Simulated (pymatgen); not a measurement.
# Pb₂Rh₃S₂: X-ray and neutron lines compared

Pb₂Rh₃S₂ in the trigonal space group R3̄m, with a = 5.761 Å and c = 13.942 Å (computed by DFT). The two patterns below are simulations from the same structure, for Cu Kα radiation (1.5418 Å) and neutrons of 1.225 Å (without magnetic scattering). The axis d doesn’t depend on the wavelength, so lines of the same planes stand at the same place.

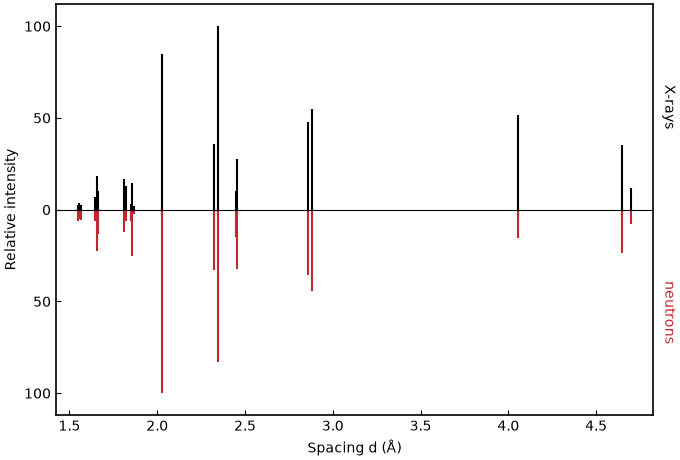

In the range that both cover, (202) (d = 2.349 Å) is the strongest line with X-rays and (024) (d = 2.029 Å) with neutrons. (012) goes from 52 % with X-rays to 16 % with neutrons. X-rays scatter from electrons, so Pb with 82 of them outweighs S with 16, and the atoms' scattering falls off towards small d. Neutrons scatter from nuclei, without such a fall-off, and with scattering lengths that have nothing to do with the number of electrons: 9.4 fm for Pb, 5.9 fm for Rh and 2.8 fm for S. The X-ray pattern was computed with B factors of 0.5 to 0.6 Å², the neutron pattern with B factors of 0.9 to 1.7 Å². Both patterns are scaled to their strongest line in the range shown; lines under about 1 % are missing. The run says nothing on whether this crystal structure is the stable one.

Wall times of the underlying runs (pymatgen, Rh3Pb2S2), all on 1 thread of Arm Neoverse V2, shared host:

| run | wall time |
| --- | --- |
| X-ray powder pattern | 1.2 s |
| neutron powder pattern | 1.3 s |
